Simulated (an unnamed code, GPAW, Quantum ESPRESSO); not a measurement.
# ZrO2: valence-band photoemission, part 7 of 8

Wanted: projected DOS of ZrO2, weighted into photoemission and X-ray emission spectra, at several levels of theory.

unnamed code, Quantum ESPRESSO 7.5 and GPAW 26.7.0; DFT, LDA, plane-wave PAW, default files, scalar-relativistic (the session's first sound run).

So far. Step 7 (Quantum ESPRESSO: bands): At this level the gap is 3.28 eV on the path. Step 7 (Quantum ESPRESSO: bands): On this path the gap is indirect, 3.28 eV, with the valence top at X and the conduction bottom at Γ. The least direct gap is 3.70 eV.

The database entry behind the starting cell differs from later determinations by our own check (about 0.5 % short), so it need not match the best structure at ambient conditions.

**8. The same cell in GPAW**

This step: DFT, LDA, PAW datasets of GPAW, plane waves, scalar-relativistic (GPAW 26.7.0).

GPAW, with its own PAW datasets and plane waves, is a further check on the main run's cell.

File run.py:

```python
import json
import numpy as np
from ase import Atoms
from ase.parallel import paropen
from gpaw import GPAW, PW, FermiDirac, Mixer, MixerDif, setup_paths

atoms = Atoms(['Zr', 'O', 'O'],
              cell=[[0.0, 2.535, 2.535], [2.535, 0.0, 2.535], [2.535, 2.535, 0.0]],
              scaled_positions=[[0.0, 0.0, 0.0], [0.75, 0.75, 0.75], [0.25, 0.25, 0.25]],
              pbc=(True, True, True))
params = dict(mode=PW(500),
              xc='LDA',
              kpts={'size': (10, 10, 10), 'gamma': True},
              occupations=FermiDirac(0.02),
              nbands=-10,
              maxiter=200,
              txt='gs.txt')
atoms.calc = calc = GPAW(**params)
atoms.get_potential_energy()
ef = calc.get_fermi_level()
nk, ns = len(calc.get_ibz_k_points()), calc.get_number_of_spins()
out = dict(free=atoms.get_potential_energy(force_consistent=True), ef=ef, nel=calc.get_number_of_electrons(), cell=atoms.cell[:], frac=atoms.get_scaled_positions(wrap=False),
           eig=[[calc.get_eigenvalues(k, s) for k in range(nk)] for s in range(ns)], forces=atoms.get_forces(apply_constraint=False))
dense = calc.fixed_density(kpts={'size': (14, 14, 14), 'gamma': True}, txt='dos.txt')
out['eig_dense'] = [[dense.get_eigenvalues(k, s) for k in range(len(dense.get_ibz_k_points()))] for s in range(ns)]
dos = dense.dos(shift_fermi_level=False)
e = ef + np.arange(-30, 12, 0.05)
out['e'], out['dos'] = e - ef, dos.raw_dos(e, width=0.1)
kpts = [[0.0, 0.0, 0.0], [0.033333, 0.0, 0.033333], [0.066667, 0.0, 0.066667], [0.1, 0.0, 0.1], ..., [0.5, 0.0, 0.5]]  # list cut here
bands = calc.fixed_density(kpts=kpts, symmetry='off', txt='bands.txt', convergence={'bands': -2})
out['band_e'] = [[bands.get_eigenvalues(k, s) for k in range(len(kpts))] for s in range(ns)]
with paropen('out.json', 'w') as f:
    json.dump(out, f, default=lambda a: a.tolist())
```

The run is started by

```sh
$ OMP_NUM_THREADS=1 mpirun -n 2 gpaw python run.py > run.log
```

The log of the run:

```text
__  _  _
 | _ |_)|_||  |
 |__||  | ||/\| - 26.7.0

units:  Angstrom and eV
cores:  2
OpenMP: True

Versions:

Paths:

Git-hashes:

OMP_NUM_THREADS: 1

Environment variables:
  GPAW_CPUPY:          False
  GPAW_DEBUG:          False
  GPAW_MPI_BACKEND:    cgpaw
  GPAW_MPI_OPTIONS:    None
  GPAW_NO_C_EXTENSION: False
  GPAW_NO_GPU_MPI:     False
  GPAW_TRACE:          False
  GPAW_USE_GPUS:       False

Input parameters:
  mode=PW(ecut=500.0),
  kpts=MonkhorstPack(size=(10, 10, 10), gamma=True),
  maxiter=200,
  nbands=-10,
  occupations=Occupations(name='fermi-dirac', width=0.02, fixmagmom=False),
  xc=XC(name='LDA')

Diagonalizing LCAO Hamiltonian
Converting LCAO to pw mode

                   O

           O

       Zr

Atoms  # Å, Bohr magnetons
|   | symbol |        x |        y |        z |    initial magnetic moments |
|---|--------|----------|----------|----------|-----------------------------|
| 0 |     Zr | 0.000000 | 0.000000 | 0.000000 | ( 0.0000,  0.0000,  0.0000) |
| 1 |      O | 3.802500 | 3.802500 | 3.802500 | ( 0.0000,  0.0000,  0.0000) |
| 2 |      O | 1.267500 | 1.267500 | 1.267500 | ( 0.0000,  0.0000,  0.0000) |

Unit cell  # Å
| periodic |        x |        y |        z |  lengths |    angles |
|----------|----------|----------|----------|----------|-----------|
|      yes | 0.000000 | 2.535000 | 2.535000 | 3.585031 | 60.000000 |
|      yes | 2.535000 | 0.000000 | 2.535000 | 3.585031 | 60.000000 |
|      yes | 2.535000 | 2.535000 | 0.000000 | 3.585031 | 60.000000 |

Number of symmetries: 48
Symmetry operations  # r_c * U_cc + t_c -> r_c
|    | kind |            matrix            |
|----|------|------------------------------|
|  0 |  σ   |  1, 0, 0,  1, 0,-1,  1,-1, 0 |
|  1 |  C2  |  1, 0, 0,  1,-1, 0,  1, 0,-1 |
|  2 |  E   |  1, 0, 0,  0, 1, 0,  0, 0, 1 |
|  3 |  σ   |  1, 0, 0,  0, 0, 1,  0, 1, 0 |
|  4 |  C4  |  1, 0,-1,  1, 0, 0,  1,-1, 0 |
|  5 |  S6  |  1, 0,-1,  1,-1, 0,  1, 0, 0 |
|  6 |  σ   |  1, 0,-1,  0, 1,-1,  0, 0,-1 |
|  7 |  C3  |  1, 0,-1,  0, 0,-1,  0, 1,-1 |
|  8 |  S6  |  1,-1, 0,  1, 0, 0,  1, 0,-1 |
|  9 |  C4  |  1,-1, 0,  1, 0,-1,  1, 0, 0 |
| 10 |  C3  |  1,-1, 0,  0,-1, 1,  0,-1, 0 |
| 11 |  σ   |  1,-1, 0,  0,-1, 0,  0,-1, 1 |
| 12 |  σ   |  0, 1, 0,  1, 0, 0,  0, 0, 1 |
| 13 |  C4  |  0, 1, 0,  0, 1,-1, -1, 1, 0 |
| 14 |  C3  |  0, 1, 0,  0, 0, 1,  1, 0, 0 |
| 15 |  S6  |  0, 1, 0, -1, 1, 0,  0, 1,-1 |
| 16 |  C2  |  0, 1,-1,  1, 0,-1,  0, 0,-1 |
| 17 |  σ   |  0, 1,-1,  0, 1, 0, -1, 1, 0 |
| 18 |  S4  |  0, 1,-1,  0, 0,-1,  1, 0,-1 |
| 19 |  C4  |  0, 1,-1, -1, 1, 0,  0, 1, 0 |
| 20 |  C3  |  0, 0, 1,  1, 0, 0,  0, 1, 0 |
| 21 |  σ   |  0, 0, 1,  0, 1, 0,  1, 0, 0 |
| 22 |  S6  |  0, 0, 1,  0,-1, 1, -1, 0, 1 |
| 23 |  C4  |  0, 0, 1, -1, 0, 1,  0,-1, 1 |
| 24 |  S4  |  0, 0,-1,  1, 0,-1,  0, 1,-1 |
| 25 |  C3  |  0, 0,-1,  0, 1,-1,  1, 0,-1 |
| 26 |  C2  |  0, 0,-1,  0,-1, 0, -1, 0, 0 |
| 27 |  S6  |  0, 0,-1, -1, 0, 0,  0,-1, 0 |
| 28 |  S4  |  0,-1, 1,  1,-1, 0,  0,-1, 0 |
| 29 |  C4  |  0,-1, 1,  0, 0, 1, -1, 0, 1 |
| 30 |  C2  |  0,-1, 1,  0,-1, 0,  1,-1, 0 |
| 31 |  σ   |  0,-1, 1, -1, 0, 1,  0, 0, 1 |
| 32 |  C3  |  0,-1, 0,  1,-1, 0,  0,-1, 1 |
| 33 |  S6  |  0,-1, 0,  0, 0,-1, -1, 0, 0 |
| 34 |  S4  |  0,-1, 0,  0,-1, 1,  1,-1, 0 |
| 35 |  C2  |  0,-1, 0, -1, 0, 0,  0, 0,-1 |
| 36 |  C2  | -1, 1, 0,  0, 1, 0,  0, 1,-1 |
| 37 |  S6  | -1, 1, 0,  0, 1,-1,  0, 1, 0 |
| 38 |  S4  | -1, 1, 0, -1, 0, 1, -1, 0, 0 |
| 39 |  C3  | -1, 1, 0, -1, 0, 0, -1, 0, 1 |
| 40 |  S6  | -1, 0, 1,  0, 0, 1,  0,-1, 1 |
| 41 |  C2  | -1, 0, 1,  0,-1, 1,  0, 0, 1 |
| 42 |  C3  | -1, 0, 1, -1, 1, 0, -1, 0, 0 |
| 43 |  S4  | -1, 0, 1, -1, 0, 0, -1, 1, 0 |
| 44 |  C2  | -1, 0, 0,  0, 0,-1,  0,-1, 0 |
| 45 |  i   | -1, 0, 0,  0,-1, 0,  0, 0,-1 |
| 46 |  σ   | -1, 0, 0, -1, 1, 0, -1, 0, 1 |
| 47 |  C2  | -1, 0, 0, -1, 0, 1, -1, 1, 0 |

BZ-sampling:
  Number of BZ points: 1000
  Number of IBZ points: 47

  Monkhorst-Pack size: [10, 10, 10]
  Monkhorst-Pack shift: [0.05, 0.05, 0.05]

K-points  # in reciprocal-cell coordinates
|     |                                coordinates |     weight |
|-----|--------------------------------------------|------------|
|   0 | (  0.00000000,   0.00000000,   0.00000000) | 0.00100000 |
|   1 | (  0.10000000,   0.10000000,   0.00000000) | 0.00600000 |
|   2 | (  0.10000000,   0.10000000,   0.10000000) | 0.00800000 |
|   3 | (  0.20000000,   0.10000000,   0.10000000) | 0.01200000 |
|   4 | (  0.20000000,   0.20000000,   0.00000000) | 0.00600000 |
|   5 | (  0.20000000,   0.20000000,   0.10000000) | 0.02400000 |
|   6 | (  0.20000000,   0.20000000,   0.20000000) | 0.00800000 |
|   7 | (  0.30000000,   0.20000000,   0.10000000) | 0.02400000 |
|   8 | (  0.30000000,   0.20000000,   0.20000000) | 0.02400000 |
|   9 | (  0.30000000,   0.30000000,   0.00000000) | 0.00600000 |
| ... |                                            |            |
|  46 | (  0.50000000,   0.50000000,   0.50000000) | 0.00400000 |

Plane wave coefficients: 869
Cutoff: 500.0 eV

Spin-components: 1 (collinear spins)
Bands:           22
Projectors:      16
Spin-degeneracy: 2
Datatype:        complex128

  Storage: CPU
  Wave functions: 14_376_736 bytes (7_188_368 per core)
  Projectors: 15_030_224 bytes (7_515_112 per core)

Parallelization:
  kpt:    2
  domain: 1
  band:   1

Density:
  Valence electrons: 24.0
  Components: 1
  Grid points: [20 20 20]
  Charge: 0.0  # |e|

Potential:
  Grid points: [20 20 20]

species:
  Zr:
    name:    Zirconium
    Z:       40.0
    valence: 12
    core:    28
    charge:  0.0  # [|e|]
    file:    Zr.LDA.gz
    compensation charges:
      type: gauss
      rc: 0.40  # [Å]
      lmax: 2
    cutoffs:
      filter: 2.39  # [Å]
      core: 1.59  # [Å]
    projectors
    | kind |    occ | energy [eV] | rcut [Å] |
    |------|--------|-------------|----------|
    |   4s |  2.000 |     -54.491 |    1.323 |
    |   5s |  2.000 |      -4.587 |    1.323 |
    |   4p |  6.000 |     -32.510 |    1.334 |
    |   5p |  0.000 |      -1.548 |    1.334 |
    |   4d |  2.000 |      -3.736 |    1.244 |
    |    d |        |      23.475 |    1.244 |

    Using partial waves for Zr as LCAO basis

  O:
    name:    Oxygen
    Z:       8.0
    valence: 6
    core:    2
    charge:  0.0  # [|e|]
    file:    O.LDA.gz
    compensation charges:
      type: gauss
      rc: 0.21  # [Å]
      lmax: 2
    cutoffs:
      filter: 1.17  # [Å]
      core: 0.83  # [Å]
    projectors
    | kind |    occ | energy [eV] | rcut [Å] |
    |------|--------|-------------|----------|
    |   2s |  2.000 |     -23.752 |    0.688 |
    |   2p |  4.000 |      -9.195 |    0.598 |
    |    s |        |       3.459 |    0.688 |
    |    p |        |      18.016 |    0.598 |
    |    d |        |       0.000 |    0.619 |

    Using partial waves for O as LCAO basis

Reference energy: -101842.378832  # eV

eigensolver:
  PPCG
  Converge bands: occupied
  niter=2

density mixing:
  MSR1-Mixer
  Pratt-step length: 0.05
  Maximum mixing coefficient: 0.75
  Old densities: 10
  SVD Regularization: 0.005
  Good broyden scale: 1.0
  Trust region scale: 1.0
  Backstep threshold: 4.0
  History deletion threshold: 6.0
  Fourier metric: weight=20.0, sigma=0.015

occupation numbers:
  Fermi-Dirac:
    width: 0.0200  # eV

poisson solver:
  ecut: 4000.0  # eV

xc functional:
  name: None

convergence criteria:
- Maximum [total energy] change in last 3 cyles: 0.0005 eV / valence electron
- Maximum integral of absolute [dens]ity change: 0.0001 electrons / valence electron
- Maximum integral of absolute [eigenst]ate change: 4e-08 eV^2 / valence electron
maximum number of iterations: 200

SCF iterations
|iter     |      energy | eigst |  dens |
|---------|-------------|-------|-------|
|iter:   1|  -33.846234 | -0.04 |       |
|iter:   2|  -32.783841 | -1.63 | -0.82 |
|iter:   3|  -30.053697 | -0.83 | -0.88 |
|iter:   4|  -30.010669 | -2.58 | -1.47 |
|iter:   5|  -29.997625 | -3.24 | -1.72 |
|iter:   6|  -29.997009 | -4.37 | -2.75 |
|iter:   7|  -29.997014c| -6.11 | -3.40 |
|iter:   8|  -29.997015c| -7.30 | -3.77 |
|iter:   9|  -29.997015c| -8.41c| -4.74c|

Converged in 9 steps
Energy contributions relative to reference atoms: (reference = -101842.378832)

Energy contributions:
  Kinetic:          15.532470
  Coulomb:         -18.924700
  Zero:              0.165001
  External:          0.000000
  Xc:              -26.769786
  Entropy:          -0.000000
  Spinorbit:         0.000000
  ----------------------------
  Free energy:     -29.997015
  Extrapolated:    -29.997015

dipole moment: (-18.576770, -18.576770, -18.576770)  # |e|*Ang

Fermi level: 8.599
Eigenvalues  # (at kpt = [0.000, 0.000, 0.000])
| band index |      eig [eV] | occ [0-2] |
|------------|---------------|-----------|
|          0 |       -39.896 |     2.000 |
|        ... |               |           |
|          4 |       -10.100 |     2.000 |
|          5 |        -7.395 |     2.000 |
|          6 |         2.592 |     2.000 |
|          7 |         2.592 |     2.000 |
|          8 |         2.592 |     2.000 |
|          9 |         7.373 |     2.000 |
|         10 |         7.373 |     2.000 |
|         11 |         7.373 |     2.000 |
|         12 |        11.215 |     0.000 |
|         13 |        11.215 |     0.000 |
|         14 |        14.384 |     0.000 |
|         15 |        17.474 |     0.000 |
|         16 |        17.474 |     0.000 |
|         17 |        17.474 |     0.000 |
|         18 |        22.102 |     0.000 |
|         19 |        22.102 |     0.000 |
|        ... |               |           |
|         21 |        30.365 |     0.000 |

Gap: 3.245 eV
Transition (v -> c):
  (s=0, k=41, n=11, [0.50, 0.50, 0.00]) -> (s=0, k=0, n=12, [0.00, 0.00, 0.00])
Direct/indirect transitions are different
Direct gap: 3.673 eV
Transition at: (s=0, k=41, n=11, [0.50, 0.50, 0.00])

Forces  # eV/Ang
|        x |        y |       z |
|----------|----------|---------|
| -0.00000 |  0.00000 | 0.00000 |  # Zr   0
| -0.00000 | -0.00000 | 0.00000 |  # O    1
|  0.00000 |  0.00000 | 0.00000 |  # O    2

  Forces:  0.063  #

Max RSS: 255.566  # MiB
```

This step gave:

```
free energy                  : -30.00 eV
Fermi energy                 : 8.599 eV
gap on the path              : 3.245 eV
least direct gap on the path : 3.673 eV
gap from the DOS mesh        : 3.245 eV
```

Electronic bands along the path, in eV, zero at the valence-band maximum; v1 is the highest filled band, c1 the lowest empty one:

```
    point     v4     v3     v2     v1    c1    c2    c3
        Γ  -5.38  -0.60  -0.60  -0.60  3.25  3.25  6.41
        X  -3.20  -1.57  -1.57   0.00  3.67  4.70  5.93
        U  -3.15  -2.29  -1.26  -0.36  3.94  4.71  6.24
jump to K  -3.15  -2.29  -1.26  -0.36  3.94  4.71  6.24
        Γ  -5.38  -0.60  -0.60  -0.60  3.25  3.25  6.41
        L  -2.62  -2.55  -1.70  -1.70  3.92  3.92  6.19
        W  -2.46  -2.46  -1.44  -0.25  4.37  4.53  6.37
        X  -3.20  -1.57  -1.57   0.00  3.67  4.70  5.93
```

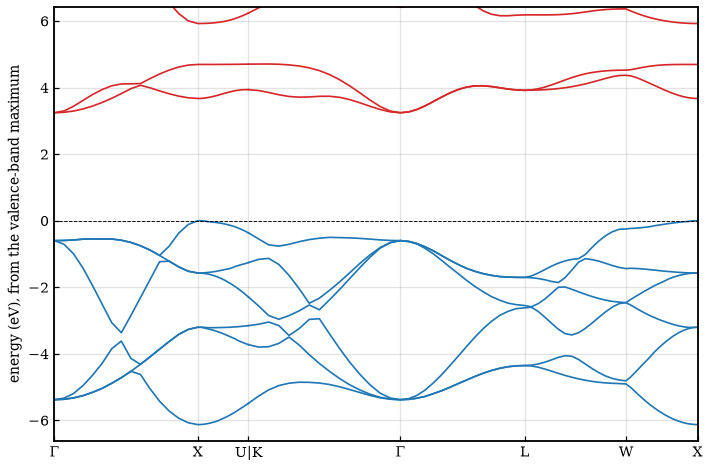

Electronic bands along the path; lines of filled and empty bands in two colours.

The DOS has structure finer than the step of the table below, so its rows give means over 1 eV, whole bins alone (the curve runs from -19.2 to 7.93 eV). Peaks (eV: height): -16.5: 3.67, -16.1: 5.12, -4.8: 4.26, -1.3: 4.30, 4.0: 5.44, 6.3: 3.42, 7.5: 2.84.

DOS against E, zero at the valence-band maximum; means over each step:

```
E (eV)  DOS (states/eV/cell)
   -18                0.0960
   -17                  1.29
   -16                  2.59
   -15                0.0194
   -14                     0
   -13                     0
   -12                     0
   -11                     0
   -10                     0
    -9                     0
    -8                     0
    -7                     0
    -6                 0.188
    -5                  2.17
    -4                  2.36
    -3                  1.77
    -2                  2.15
    -1                  3.04
     0                 0.324
     1                     0
     2                     0
     3                0.0504
     4                  3.32
     5                 0.631
     6                  1.13
     7                  2.09
```

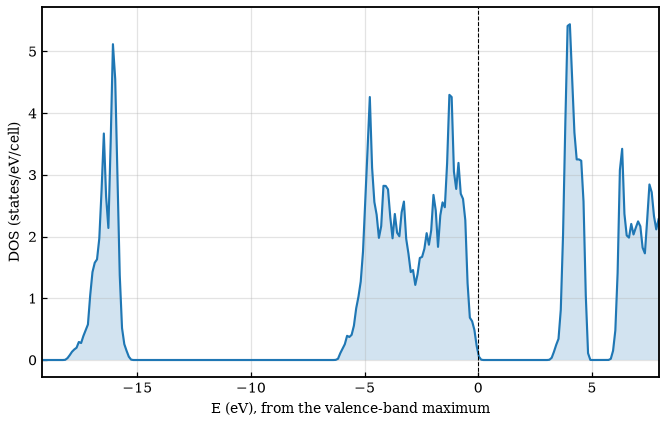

DOS, plotted against E.

(Part 7 of 8 ends here.)

[Logs are printed without paths, hosts, clocks, repeated set-up lines and the standing remarks that a program may print on its own settings, such as how far it seeks lower states.]

[Hosts, paths, dates, database ids (printed as entryN), source tags and the programs' standing remarks are cut or masked in the printed files.]

[Maps of the electrostatic potential energy from the unnamed code leave out the sawtooth potential of an applied field or a dipole correction, so their vacuum need not be flat; work functions include it.]

[Peak lists hold at most the 14 tallest peaks of each spectrum; further lines can be left out.]
